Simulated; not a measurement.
**NiTe (P6_3/mmc): one cell, many starting occupations**

DFT+U has many self-consistent solutions. How far apart do the states of NiTe (P6_3/mmc) lie when only the starting occupations change? Cell and atoms stay fixed.

Computed with an electronic-structure code (DFT PBE+U (U_eff = 4 eV on Ni d), plane waves, PAW, unless a step's input says otherwise).

4 further runs of the same task are left out: 4 that didn't finish. Runs told in other sessions of the task aren't counted.

### Step 1. The starting structure

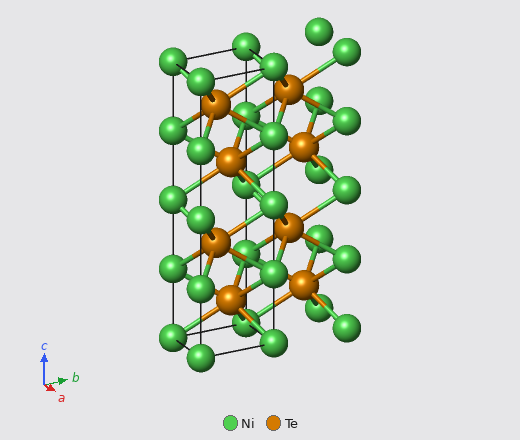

Start, viewed slightly off an axis; nickel green, tellurium orange. 1×2×1 cells are drawn. Atoms on the faces are drawn again on the opposite ones.

Coordinates:

```
Ni Te
1.0
     3.95700    0.00000    0.00000
    -1.97850    3.42686    0.00000
     0.00000    0.00000   10.70800
Ni Te
4 4
Direct
  0.00000 0.00000 0.00000
  0.00000 0.00000 0.25000
  0.00000 0.00000 0.50000
  0.00000 0.00000 0.75000
  0.33333 0.66667 0.12500
  0.66667 0.33333 0.37500
  0.33333 0.66667 0.62500
  0.66667 0.33333 0.87500
```

Magnetic order typed: antiferromagnetic, doubled cell 0 0 1/2.

The runs: from atoms, symmetry kept, no search; natural orbitals of the symmetric run, filled by rank; random orbitals: single harmonics, first filling; random orbitals: single harmonics, second filling.

### Step 2. From atoms, symmetry kept, no search

The input, input.yaml:

```yaml
crystal:
  lattice:
    - [3.95699875, 0.0, 0.0]
    - [-1.97849938, 3.42686144, 0.0]
    - [0.0, 0.0, 10.70799958]
  atoms:
    - { symbol: Ni, position: [0.0, 0.0, 0.0], spin: 2.0 }
    - { symbol: Ni, position: [0.0, 0.0, 0.25], spin: 2.0 }
    - { symbol: Te, position: [0.3333333333, 0.6666666667, 0.125] }
    - { symbol: Te, position: [0.6666666667, 0.3333333333, 0.375] }
    - { symbol: Ni, position: [0.0, 0.0, 0.5], spin: -2.0 }
    - { symbol: Ni, position: [0.0, 0.0, 0.75], spin: -2.0 }
    - { symbol: Te, position: [0.3333333333, 0.6666666667, 0.625] }
    - { symbol: Te, position: [0.6666666667, 0.3333333333, 0.875] }
basis:
  ecutwfc: 420
  ecutrho_ratio: 4
kpoints:
  mp_grid: { grid: [6, 6, 2] }
hamiltonian:
  xc: pbe
  hubbard:
    sites:
      - { site: 0, l: d, u_eff: 4.0 }
      - { site: 1, l: d, u_eff: 4.0 }
      - { site: 4, l: d, u_eff: 4.0 }
      - { site: 5, l: d, u_eff: 4.0 }
scf:
  occupations: { method: gaussian, width: 0.05 }
  lower_state_search: "off"
  max_iter: 150
output:
  forces: true
  stress: true
  eigenvalues: true
  populations: true
  hubbard:
    sites:
      - { site: 0, l: d }
      - { site: 1, l: d }
      - { site: 4, l: d }
      - { site: 5, l: d }
magnetization:
  spin_polarized: true
```

On the command line:

```sh
$ dft run input.yaml --threads 4 --pin off --max-ram 6144MiB --backend cpu --events-out ev --progress --plain --runs-dir out
```

The program printed, shortened:

```text
Warning: RAYON_NUM_THREADS=4 ignored (pool sized by the plan → 4); use --threads N
Ni: projections on atomic orbitals take those of the free atom [Ne] 3s2 3p6 3d8 4s2, of charge +0.00 (hamiltonian.pseudopotentials.projection_atoms); the dataset's partial waves leave at most 1.6e-6 of an orbital's norm unspanned inside its sphere
Te: projections on atomic orbitals take those of the free atom [Kr] 4d10 5s2 5p4, of charge +0.00 (hamiltonian.pseudopotentials.projection_atoms); the dataset's partial waves leave at most 7.8e-6 of an orbital's norm unspanned inside its sphere
[...]
Pseudopotentials: kind: paw
Pseudopotential: Ni, paw, valence charge 18, recommended cutoff 420 eV (normal), Ni.paw
Pseudopotential: Te, paw, valence charge 16, recommended cutoff 420 eV (normal), Te.paw
Functional definition: PBE
[...]
Crystal: 8 atoms, lattice volume = 145.201 Å³
Basis set: ecut = 420 eV, 2843 PW (Γ), exchange–correlation on 54×54×144 points (8 copies of the dense FFT grid, shifted against one another)
Bands: 87, of which v1, the nominal top of the filled ones, is band 68 counted from 1 (67 counted from 0)
Symmetry: 12 space group operations
Space group: P-6m2 (ITA 187), of the structure as read, at distance tolerance 5.3e-5 Å
Magnetic group: BNS 187.214 (UNI 1444), of the structure as read, at distance tolerance 5.3e-5 Å
k-points: 14 of 72 (time reversal used)
[...]
Starting moments: Σ|m| = 8 μB on 4 of 8 sites
[...]
     1     Ni     17.7154     0.0895
     2     Te     16.0209     0.0284
     3     Te     16.0197    -0.0000
     4     Ni     17.7154    -0.0895
     5     Ni     17.7154    -0.0895
     6     Te     16.0209    -0.0284
     7     Te     16.0197    -0.0000
  spilling = 0.007773 (of n_electrons = 136.000000)
--- Occupation matrices: 4 shells (run DFT+U table (all-electron-ortho-atomic); ε = 9.23e-4) ---
  Ni0 d_3D: site group D3d (-3m)
  Ni0 d_3D up     Tr n = 4.5816  λ = 0.856 0.856 0.938 0.966 0.966  [2× xz 0.27 Eg(1.00) | z2 1.00 A1g(1.00) | 2× x2-y2 0.27 Eg(1.00)]
  Ni0 d_3D dn     Tr n = 4.4863  λ = 0.811 0.811 0.937 0.964 0.964  [2× xz 0.28 Eg(1.00) | z2 1.00 A1g(1.00) | 2× x2-y2 0.28 Eg(1.00)]
  Ni1 d_3D: site group D3d (-3m)
  Ni1 d_3D up     Tr n = 4.5816  λ = 0.856 0.856 0.938 0.966 0.966  [2× xz 0.27 Eg(1.00) | z2 1.00 A1g(1.00) | 2× x2-y2 0.27 Eg(1.00)]
  Ni1 d_3D dn     Tr n = 4.4863  λ = 0.811 0.811 0.937 0.964 0.964  [2× xz 0.28 Eg(1.00) | z2 1.00 A1g(1.00) | 2× x2-y2 0.28 Eg(1.00)]
  Ni4 d_3D: site group D3d (-3m)
  Ni4 d_3D up     Tr n = 4.4863  λ = 0.811 0.811 0.937 0.964 0.964  [2× xz 0.28 Eg(1.00) | z2 1.00 A1g(1.00) | 2× x2-y2 0.28 Eg(1.00)]
  Ni4 d_3D dn     Tr n = 4.5816  λ = 0.856 0.856 0.938 0.966 0.966  [2× xz 0.27 Eg(1.00) | z2 1.00 A1g(1.00) | 2× x2-y2 0.27 Eg(1.00)]
  Ni5 d_3D: site group D3d (-3m)
  Ni5 d_3D up     Tr n = 4.4863  λ = 0.811 0.811 0.937 0.964 0.964  [2× xz 0.28 Eg(1.00) | z2 1.00 A1g(1.00) | 2× x2-y2 0.28 Eg(1.00)]
  Ni5 d_3D dn     Tr n = 4.5816  λ = 0.856 0.856 0.938 0.966 0.966  [2× xz 0.27 Eg(1.00) | z2 1.00 A1g(1.00) | 2× x2-y2 0.27 Eg(1.00)]
  Tr n, λ and their labels are of the run-group-symmetrised matrices; stabiliser: 24 of 96 elements of G0×{1,Θ} (closed), max defect 3.9e-15 at τ = 2.0e-4
```

Run time: 11 s. Hardware: 4 threads of Arm Neoverse V2, shared host; peak memory 0.73 GiB.

It ends with no gap, pressure 2.1 GPa, moments in spheres Ni 0.10, -0.10 μB, largest force component 0.00 eV/Å, 12 symmetry operations imposed.

How the shells are filled (orbitals counted by the eigenvalues of the occupation matrices):

```
         shell  channel  electrons  over 0.8  0.2 to 0.8  under 0.2
Ni 3d (atom 1)       up       4.58         5           0          0
Ni 3d (atom 1)     down       4.49         5           0          0
Ni 3d (atom 5)       up       4.49         5           0          0
Ni 3d (atom 5)     down       4.58         5           0          0
```

### Step 3. Natural orbitals of the symmetric run, filled by rank

input.yaml, as its differences from that of step 2:

```diff
@@ -23,6 +23,64 @@
     sites:
-      - { site: 0, l: d, u_eff: 4.0 }
-      - { site: 1, l: d, u_eff: 4.0 }
-      - { site: 4, l: d, u_eff: 4.0 }
-      - { site: 5, l: d, u_eff: 4.0 }
+      - { site: 0, l: d, u_eff: 4.0, starting_ns: [{ spin: up, occupation_matrix: s0up }, { spin: down, occupation_matrix: s0down }] }
+      - { site: 1, l: d, u_eff: 4.0, starting_ns: [{ spin: up, occupation_matrix: s1up }, { spin: down, occupation_matrix: s1down }] }
+      - { site: 4, l: d, u_eff: 4.0, starting_ns: [{ spin: up, occupation_matrix: s4up }, { spin: down, occupation_matrix: s4down }] }
+      - { site: 5, l: d, u_eff: 4.0, starting_ns: [{ spin: up, occupation_matrix: s5up }, { spin: down, occupation_matrix: s5down }] }
+    occupation_matrices:
+      s0up:
+        matrix:
+          - [0.97, 0.0, 0.0, 0.0, 0.0]
+          - [0.0, 0.97, 0.0, 0.0, 0.0]
+          - [0.0, 0.0, 0.97, 0.0, 0.0]
+          - [0.0, 0.0, 0.0, 0.97, 0.0]
+          - [0.0, 0.0, 0.0, 0.0, 0.97]
+      s0down:
+        matrix:
+          - [0.97, 0.0, 0.0, 0.0, 0.0]
+          - [0.0, 0.42796, 0.0, 0.0, -0.47025]
+          - [0.0, 0.0, 0.42867, -0.47035, 0.0]
+          - [0.0, 0.0, -0.47035, 0.56133, 0.0]
+          - [0.0, -0.47025, 0.0, 0.0, 0.56204]
+      s1up:
+        matrix:
+          - [0.97, 0.0, 0.0, 0.0, 0.0]
+          - [0.0, 0.97, 0.0, 0.0, 0.0]
+          - [0.0, 0.0, 0.97, 0.0, 0.0]
+          - [0.0, 0.0, 0.0, 0.97, 0.0]
+          - [0.0, 0.0, 0.0, 0.0, 0.97]
+      s1down:
+        matrix:
+          - [0.97, 0.0, 0.0, 0.0, 0.0]
+          - [0.0, 0.42796, 0.0, 0.0, 0.47025]
+          - [0.0, 0.0, 0.42867, 0.47035, 0.0]
+          - [0.0, 0.0, 0.47035, 0.56133, 0.0]
+          - [0.0, 0.47025, 0.0, 0.0, 0.56204]
+      s4up:
+        matrix:
+          - [0.97, 0.0, 0.0, 0.0, 0.0]
+          - [0.0, 0.42796, 0.0, 0.0, -0.47025]
+          - [0.0, 0.0, 0.42867, -0.47035, 0.0]
+          - [0.0, 0.0, -0.47035, 0.56133, 0.0]
+          - [0.0, -0.47025, 0.0, 0.0, 0.56204]
+      s4down:
+        matrix:
+          - [0.97, 0.0, 0.0, 0.0, 0.0]
+          - [0.0, 0.97, 0.0, 0.0, 0.0]
+          - [0.0, 0.0, 0.97, 0.0, 0.0]
+          - [0.0, 0.0, 0.0, 0.97, 0.0]
+          - [0.0, 0.0, 0.0, 0.0, 0.97]
+      s5up:
+        matrix:
+          - [0.97, 0.0, 0.0, 0.0, 0.0]
+          - [0.0, 0.42796, 0.0, 0.0, 0.47025]
+          - [0.0, 0.0, 0.42867, 0.47035, 0.0]
+          - [0.0, 0.0, 0.47035, 0.56133, 0.0]
+          - [0.0, 0.47025, 0.0, 0.0, 0.56204]
+      s5down:
+        matrix:
+          - [0.97, 0.0, 0.0, 0.0, 0.0]
+          - [0.0, 0.97, 0.0, 0.0, 0.0]
+          - [0.0, 0.0, 0.97, 0.0, 0.0]
+          - [0.0, 0.0, 0.0, 0.97, 0.0]
+          - [0.0, 0.0, 0.0, 0.0, 0.97]
+    ns_hold: { iters: 10 }
 scf:
@@ -42,2 +100,6 @@
       - { site: 5, l: d }
+  write_density: true
+  write_potential: true
+  elf: true
+  volumetric_format: npy
 magnetization:
```

The typed matrices put 0.97 on the chosen orbitals and 0.02 on the others, and are held for 10 cycles.

On the command line:

```sh
$ dft run input.yaml --threads 4 --pin off --max-ram 6144MiB --backend cpu --events-out ev --progress --plain --runs-dir out
```

The program printed, shortened:

```text
Warning: crystal.symmetry: narrowed to the stabiliser of the occupation matrices — unitary ops 12 → 4, anti-unitary 12 → 4; lowered by the specified shells (site 0, l: d), (site 1, l: d), (site 4, l: d), (site 5, l: d); largest admitted image defect 2.1e-9, smallest excluded 5.3e-4 — at a [...]
Warning: RAYON_NUM_THREADS=4 ignored (pool sized by the plan → 4); use --threads N
Ni: projections on atomic orbitals take those of the free atom [Ne] 3s2 3p6 3d8 4s2, of charge +0.00 (hamiltonian.pseudopotentials.projection_atoms); the dataset's partial waves leave at most 1.6e-6 of an orbital's norm unspanned inside its sphere
Te: projections on atomic orbitals take those of the free atom [Kr] 4d10 5s2 5p4, of charge +0.00 (hamiltonian.pseudopotentials.projection_atoms); the dataset's partial waves leave at most 7.8e-6 of an orbital's norm unspanned inside its sphere
[...]
[... 4 set-up lines as earlier in the session ...]
[...]
Crystal: 8 atoms, lattice volume = 145.201 Å³
[...]
WARN: hamiltonian.hubbard: on 4 of 8 specified blocks the occupation matrix of this SCF's result fails the test of the specified filling. At site 0 ↓ (sites count from 0 in the list of atoms of the cell that this SCF solves) the least filled combination of the orbitals specified full has [...]
  specified occupation → Ni1 d_3D dn: matrix, ‖Δ‖_F = 1.1188, Tr Δ = -1.5363, displaced = 0.8134, d_λ = 1.1188; orbital distance = 0.0018
  Ni4 d_3D: site group D3d (-3m)
  Ni4 d_3D up     Tr n = 4.4863  λ = 0.811 0.811 0.937 0.964 0.964  [2× xz 0.28 Eg(1.00) | z2 1.00 A1g(1.00) | 2× xy 0.28 Eg(1.00)]
  Ni4 d_3D dn     Tr n = 4.5816  λ = 0.856 0.856 0.938 0.966 0.966  [2× yz 0.27 Eg(1.00) | z2 1.00 A1g(1.00) | 2× x2-y2 0.27 Eg(1.00)]
  specified occupation → Ni4 d_3D up: matrix, ‖Δ‖_F = 1.1188, Tr Δ = -1.5363, displaced = 0.8134, d_λ = 1.1188; orbital distance = 0.0018
  specified occupation → Ni4 d_3D dn: matrix, ‖Δ‖_F = 0.1646, Tr Δ = +0.2684, displaced = 0.1342, d_λ = 0.1646; orbital distance = 0.0000
  Ni5 d_3D: site group D3d (-3m)
  Ni5 d_3D up     Tr n = 4.4863  λ = 0.811 0.811 0.937 0.964 0.964  [2× xz 0.28 Eg(1.00) | z2 1.00 A1g(1.00) | 2× xy 0.28 Eg(1.00)]
  Ni5 d_3D dn     Tr n = 4.5816  λ = 0.856 0.856 0.938 0.966 0.966  [2× yz 0.27 Eg(1.00) | z2 1.00 A1g(1.00) | 2× x2-y2 0.27 Eg(1.00)]
  specified occupation → Ni5 d_3D up: matrix, ‖Δ‖_F = 1.1188, Tr Δ = -1.5363, displaced = 0.8134, d_λ = 1.1188; orbital distance = 0.0018
  specified occupation → Ni5 d_3D dn: matrix, ‖Δ‖_F = 0.1646, Tr Δ = +0.2684, displaced = 0.1342, d_λ = 0.1646; orbital distance = 0.0000
  Tr n, λ and their labels are of the run-group-symmetrised matrices; stabiliser: 24 of 96 elements of G0×{1,Θ} (closed), max defect 6.5e-6 at τ = 2.4e-4
```

Wall time 40 s (4 threads of Arm Neoverse V2, shared host); peak memory 0.87 GiB.

Result: no gap, pressure 2.1 GPa, moments in spheres Ni 0.10, -0.10 μB, largest force component 0.00 eV/Å, 4 symmetry operations imposed. The program reports that the typed filling wasn't kept.

The shells' filling, with natural orbitals sorted by occupation:

```
         shell  channel  electrons  over 0.8  0.2 to 0.8  under 0.2
Ni 3d (atom 1)       up       4.58         5           0          0
Ni 3d (atom 1)     down       4.49         5           0          0
Ni 3d (atom 5)       up       4.49         5           0          0
Ni 3d (atom 5)     down       4.58         5           0          0
```

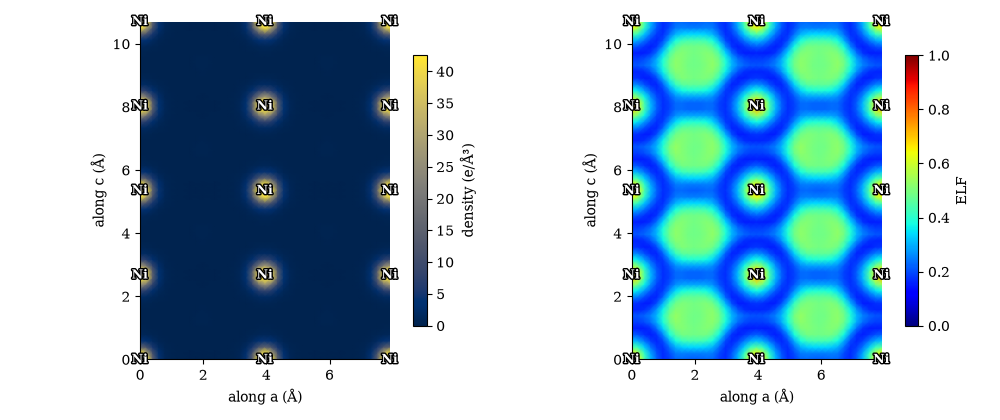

Density (left) and ELF (right) in a lattice plane of the grid's cell (edges 3.96 and 10.71 Å, at 0.000 of the third edge), which holds Ni. Only atoms in the plane are labelled; the density scale stops at 42.53 e/Å³. Both are smooth fields of the valence electrons: close to the nuclei they are not physical.

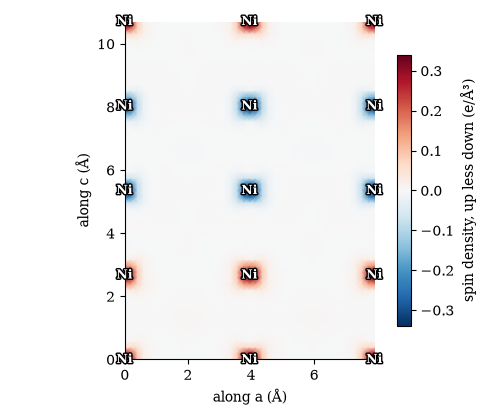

Spin density in a lattice plane of the grid's cell (edges 3.96 and 10.71 Å, at 0.000 of the third edge), which holds Ni.

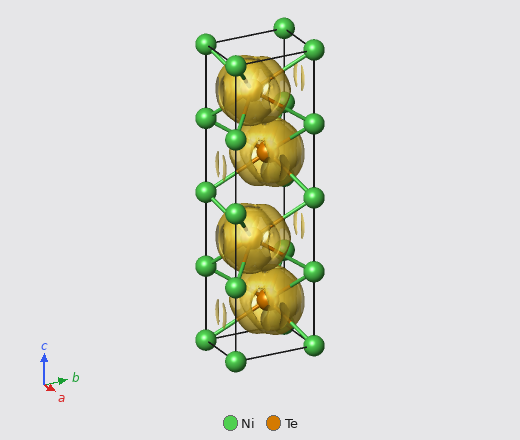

Surface of ELF = 0.50, drawn in one cell.

Outside the cores ELF peaks at 0.57 beside Te, off the lines to its neighbours, 1.3 Å from Te; 0.56 on the Te–Ni line, 1.2 Å from Te.

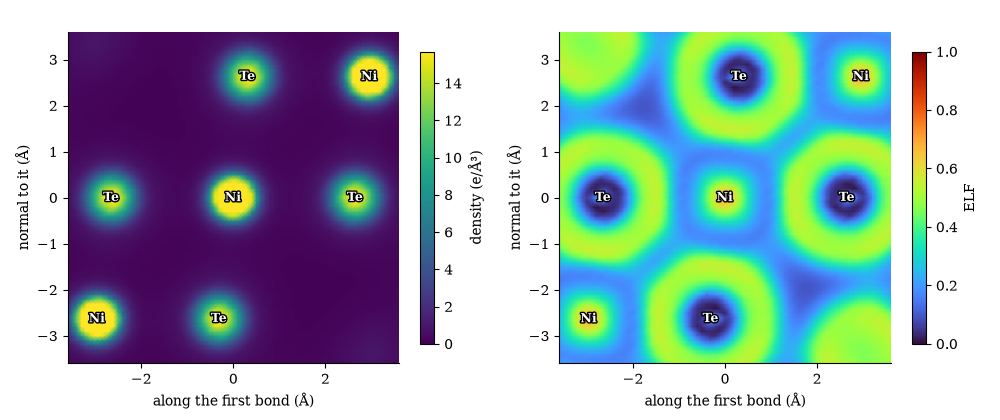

Density and ELF in the plane through atom 1 (Ni) and two of its nearest Te neighbours; the density scale stops at 15.70 e/Å³.

(Continued in part 2 of 2.)
